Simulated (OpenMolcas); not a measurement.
Geometry relaxation, with input and output: SiHCl (part 1 of 5)

System: SiHCl, SMILES [SiH]Cl.
Method: B3LYP/6-31G*, RKS (OpenMolcas 26.06).

The geometry comes from this level: PBE0-D4/def2-TZVP.

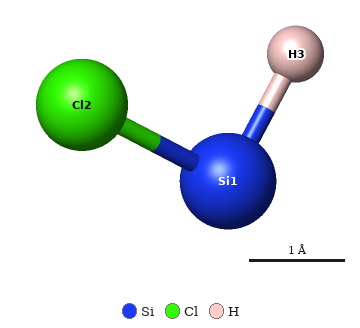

Figure 1. The input geometry (ball-and-stick view, seen at a tilt; atoms are numbered from 1 in the order of the input).

Input:
```
&GATEWAY
 BASLIB = $CurrDir
 COORD
 3
 angstrom
 Si      -0.548300       0.570970      -0.233910
 Cl       1.275420       0.352820       0.736230
 H       -0.727130      -0.923790      -0.502320
 BASIS = 6-31Gs
 GROUP = NoSym
>>> EXPORT MOLCAS_MAXITER=50
>>> Do While

&SEWARD

&SCF
 KSDFT = B3LYP
 PRORBITALS = 0

&SLAPAF
>>> EndDo
>>> COPY $Project.Opt.xyz $CurrDir/final.xyz
>>> COPY $Project.slapaf.h5 $CurrDir/final.slapaf.h5

&MCKINLEY
```

Machine: 1 thread of Arm Neoverse N1, 24 GiB of memory available, shared host.

Command:
```bash
export MOLCAS_MEM=1860
pymolcas calc.inp > calc.log
```

The program's output:
```
--- Start Module: gateway ---

                                              &GATEWAY

                       available to each process: 1.9 GB of memory, 1 thread

 Basis Set     1 Label: SI.6-31GS
 Basis set is read from library:.
 basistype.tbl is not found

 Basis Set     2 Label: CL.6-31GS
 Basis set is read from library:.
 basistype.tbl is not found

 Basis Set     3 Label: H.6-31GS
 Basis set is read from library:.
 basistype.tbl is not found

++    Symmetry information:
      ---------------------

                    Character Table for C1

                             E
                    a        1  x, y, xy, Rz, z, xz, Ry, yz, Rx, I
--

++    Basis set information:
      ----------------------

      Basis set label: SI.6-31GS.........

      Electronic valence basis set:
      ------------------
      Associated Effective Charge  14.000000 au
      Associated Actual Charge     14.000000 au
      Nuclear Model: Point charge

      Shell  nPrim  nBasis  Cartesian Spherical Contaminant
         s      16       4        X
         p      10       3        X
         d       1       1        X

      Basis set label: CL.6-31GS.........

      Electronic valence basis set:
      ------------------
      Associated Effective Charge  17.000000 au
      Associated Actual Charge     17.000000 au
      Nuclear Model: Point charge

      Shell  nPrim  nBasis  Cartesian Spherical Contaminant
         s      16       4        X
         p      10       3        X
         d       1       1        X

      Basis set label: H.6-31GS.........

      Electronic valence basis set:
      ------------------
      Associated Effective Charge   1.000000 au
      Associated Actual Charge      1.000000 au
      Nuclear Model: Point charge

      Shell  nPrim  nBasis  Cartesian Spherical Contaminant
         s       4       2        X
--

++    Molecular structure info:
      -------------------------

                    ************************************************
                    **** Cartesian Coordinates / bohr, angstrom ****
                    ************************************************

     Center  Label                x              y              z                     x              y              z
        1      SI1             -1.036137       1.078977      -0.442026             -0.548300       0.570970      -0.233910
        2      CL2              2.410194       0.666733       1.391273              1.275420       0.352820       0.736230
        3      H3              -1.374077      -1.745710      -0.949247             -0.727130      -0.923790      -0.502320

                    ***************************************
                    *    InterNuclear Distances / bohr    *
                    ***************************************

               1 SI1           2 CL2           3 H3
    1 SI1      0.000000
    2 CL2      3.925319        0.000000
    3 H3       2.889694        5.061484        0.000000

                    *******************************************
                    *    InterNuclear Distances / angstrom    *
                    *******************************************

               1 SI1           2 CL2           3 H3
    1 SI1      0.000000
    2 CL2      2.077189        0.000000
    3 H3       1.529160        2.678422        0.000000
--

            Nuclear Potential Energy             68.83551598 au

--- Stop Module: gateway /rc=_RC_ALL_IS_WELL_ ---

>>> EXPORT MOLCAS_MAXITER = 50

--- Start Module: seward ---

                                              &SEWARD

                       available to each process: 1.9 GB of memory, 1 thread

               SEWARD will generate:
                  Multipole Moment integrals up to order  2
                  Kinetic Energy integrals
                  Nuclear Attraction integrals (point charge)
                  One-Electron Hamiltonian integrals
                  Velocity integrals
                  Orbital angular momentum around (  0.8429   0.8091   0.5524 )
                  Velocity quadrupole around (  0.8429   0.8091   0.5524 )
                  Two-Electron Repulsion integrals

                   Integrals are discarded if absolute value <: 1.00E-14
                   Integral cutoff threshold is set to       <: 1.00E-16

            Nuclear Potential Energy             68.83551598 au

      Basis set specifications :
      Symmetry species         a
      Basis functions           40

--- Stop Module: seward /rc=_RC_ALL_IS_WELL_ ---
--- Module seward spent 1 second ---

--- Start Module: scf ---

                                                &SCF

                       available to each process: 1.9 GB of memory, 1 thread

 ###############################################################################
 ###     Minimized-density-differences option turned off!                    ###
 ###############################################################################
++    Input section:
      --------------

      Header of the integral files:

      Cartesian coordinates in angstrom:
      -----------------------------------------------------
      No.  Label        X            Y            Z
      -----------------------------------------------------
       1   SI1       -0.54830000   0.57097000  -0.23391000
       2   CL2        1.27542000   0.35282000   0.73623000
       3   H3        -0.72713000  -0.92379000  -0.50232000
      -----------------------------------------------------
      Nuclear repulsion energy =   68.83551598
--

++    Orbital specifications:
      -----------------------

      Symmetry species               1
                                     a
      Frozen orbitals                0
      Occupied orbitals             16
      Secondary orbitals            24
      Deleted orbitals               0
      Total number of orbitals      40
      Number of basis functions     40
--

      Molecular charge                           0.000

      Numerical integration parameters
      --------------------------------
      Radial quadrature type:                         MHL
      Size of radial grid:                            75
      Lebedev angular grid:                           29
      Angular grid pruned with the crowding factor:  3.00E+00
                                 and fading factor:  6.00E+00
      Screening threshold for integral computation:   1.00E-11
      Radial quadrature accuracy:                     1.00E-25
      Maximum batch size:                             128
      AO values are stored on disk
      The same grid will be used for all iterations.

      DFT functional specifications
      -----------------------------
      Using Libxc version: 6.2.2
      Please cite the following reference:
      S. Lehtola, C. Steigemann, M. J.T. Oliveira, and M. A.L. Marques.,  SoftwareX 7, 1–5 (2018) doi:10.1016/j.softx.2017.11.002

      * B3LYP

++    Optimization specifications:
      ----------------------------

      SCF Algorithm: Conventional
      D(i)-D(i-1) density differences are used
      Number of density matrices in core                 5
      Maximum number of NDDO SCF iterations            400
      Maximum number of HF SCF iterations              400
      Threshold for SCF energy change             1.00E-09
      Threshold for density matrix                1.00E-04
      Threshold for Fock matrix                   1.50E-04
      Threshold for linear dependence             1.00E-09
      Threshold at which DIIS is turned on        1.50E-01
      Maximum depth in the DIIS procedure                5
      Maximum depth in the BFGS Hessian update          30
      Threshold at which QNR/C2DIIS is turned on  7.50E-02
      Threshold for Norm(delta) (QNR/C2DIIS)      1.00E-03
      All orbitals punched on: SCFORB
--

      Input vectors read from INPORB
      Orbital file label: *Guess orbitals

++ Convergence information
                                   B3LYP      iterations: Energy and convergence statistics

Iter     Tot. B3LYP      One-elec.       Two-elec.     Energy      Max Dij or  Max Fij      DNorm      TNorm      AccCon     Time
         Energy          Energy          Energy        Change      Delta Norm                                                in Sec.
   1  -750.155672355 -1211.616487254   392.625298918   0.00E+00    2.58E-01*   3.34E-01*    8.21E+00   1.76E+02   None         0.
   2  -750.238158934 -1215.847384547   396.773709631  -8.25E-02*   1.54E-01*   4.80E-02*    1.63E+00   1.77E+02   EDIIS        0.
   3  -750.255439309 -1212.648147665   393.557192375  -1.73E-02*   5.67E-02*   2.54E-02*    1.04E+00   1.76E+02   EDIIS        0.
   4  -750.277808047 -1213.795801115   394.682477086  -2.24E-02*   3.99E-02*   7.06E-03*    2.29E-01   1.77E+02   c2DIIS       0.
   5  -750.278682785 -1214.163305247   395.049106480  -8.75E-04*   4.14E-02*   7.65E-03*    1.31E-01   1.77E+02   QNRc2DIIS    0.
   6  -750.278110294 -1213.490646161   394.377019885   5.72E-04*   2.49E-02*   1.05E-02*    1.74E-01   1.77E+02   QNRc2DIIS    0.
   7  -750.279268965 -1213.855846430   394.741061483  -1.16E-03*   9.40E-04    3.30E-04*    1.02E-01   1.77E+02   QNRc2DIIS    0.
   8  -750.279270897 -1213.869580072   394.754793193  -1.93E-06*   1.87E-04    7.86E-05     4.57E-03   1.77E+02   QNRc2DIIS    0.
   9  -750.279270955 -1213.867920762   394.753133825  -5.82E-08*   1.40E-04    3.30E-05     7.41E-04   1.77E+02   QNRc2DIIS    0.
  10  -750.279270964 -1213.867386057   394.752599111  -8.68E-09*   2.35E-05    6.54E-06     4.99E-04   1.77E+02   QNRc2DIIS    0.
  11  -750.279270965 -1213.867488595   394.752701649  -7.17E-10    1.81E-06    6.16E-07     9.65E-05   1.77E+02   QNRc2DIIS    0.

       Convergence after  11 Iterations
--

 *****************************************************************************************************************************
 *                                             SCF/KS-DFT Program, Final results                                             *
 *                                                       Final Results                                                       *
 *****************************************************************************************************************************

::    Total KS-DFT energy                            -750.2792709647
      One-electron energy                           -1213.8674885954
      Two-electron energy                             394.7527016491
      Nuclear repulsion energy                         68.8355159816
      Kinetic energy (interpolated)                   747.9296725829
      Virial theorem                                    1.0031414697
      Total spin, S(S+1)                                0.0000000000
      Total spin, S                                     0.0000000000
      Max non-diagonal density matrix element           0.0000015369
      Max non-diagonal Fock matrix element              0.0000001437

      No orbitals printed

++    Molecular charges:
      ------------------

      Mulliken charges per centre
      ---------------------------

                SI1     CL2     H3
      Total   13.6490 17.2502  1.1008

      N-E      0.3510 -0.2502 -0.1008

      Total electronic charge=   32.000000

      Total            charge=   -0.000000
--

++    Molecular properties:
      ---------------------

      Charge (e):
                      =   -0.0000
      Dipole Moment (debye):
      Origin of the operator (angstrom)=    0.4461    0.4281    0.2923
                   X= -1.0723E+00               Y= -2.4917E-01               Z= -6.1356E-01           Total=  1.2603E+00
      Quadrupole Moment (debye*angstrom):
      Origin of the operator (angstrom)=    0.4461    0.4281    0.2923
                  XX= -2.6252E+01              XY=  1.0538E+00              XZ= -1.1190E+00              YY= -2.8563E+01
                  YZ=  5.1176E-02              ZZ= -2.4585E+01
      In traceless form (debye*angstrom)
                  XX=  3.2234E-01              XY=  1.5807E+00              XZ= -1.6785E+00              YY= -3.1450E+00
                  YZ=  7.6764E-02              ZZ=  2.8227E+00
--

--- Stop Module: scf /rc=_RC_ALL_IS_WELL_ ---
--- Module scf spent 2 seconds ---

--- Start Module: slapaf ---

                                              &SLAPAF

                       available to each process: 1.9 GB of memory, 1 thread

--- Stop Module: slapaf /rc=_RC_INVOKED_OTHER_MODULE_ ---

--- Start Module: alaska ---

                                              &ALASKA

                       available to each process: 1.9 GB of memory, 1 thread

                     Threshold for contributions to the gradient: 1.000E-07

                    ********************************************
                    * Symmetry Adapted Cartesian Displacements *
                    ********************************************

           Irreducible representation : a
           Basis function(s) of irrep: x, y, xy, Rz, z, xz, Ry, yz, Rx, I

 Basis Label        Type   Center Phase
   1   SI1          x         1     1
   2   SI1          y         1     1
   3   SI1          z         1     1
   4   CL2          x         2     1
   5   CL2          y         2     1
   6   CL2          z         2     1
   7   H3           x         3     1
   8   H3           y         3     1
   9   H3           z         3     1

                     No automatic utilization of translational and rotational invariance of the energy is employed.

 DFT contribution computed for a moving grid.

 Conventional ERI gradients!

 **************************************************
 *              Molecular gradients               *
 **************************************************

  Irreducible representation: a
 ------------------------------------------------------------------------------------------
                              X                       Y                       Z
 ------------------------------------------------------------------------------------------
  SI1               8.63368601108938E-03   -1.74917382867257E-03    4.51086653204502E-03
  CL2              -9.35720103156257E-03    6.35536968520922E-04   -5.03291342040058E-03
  H3                7.23515020504051E-04    1.11363686015142E-03    5.22046888348116E-04
 ------------------------------------------------------------------------------------------

--- Stop Module: alaska /rc=_RC_ALL_IS_WELL_ ---
--- Module alaska spent 1 second ---

--- Start Module: slapaf ---

                                              &SLAPAF

                       available to each process: 1.9 GB of memory, 1 thread

++       Slapaf input parameters:
         ------------------------
```

Time and hardware: the OpenMolcas run behind this (3 atoms in its input) took 50 s on one thread of Arm Neoverse N1. The machine was shared, so the time is rough.
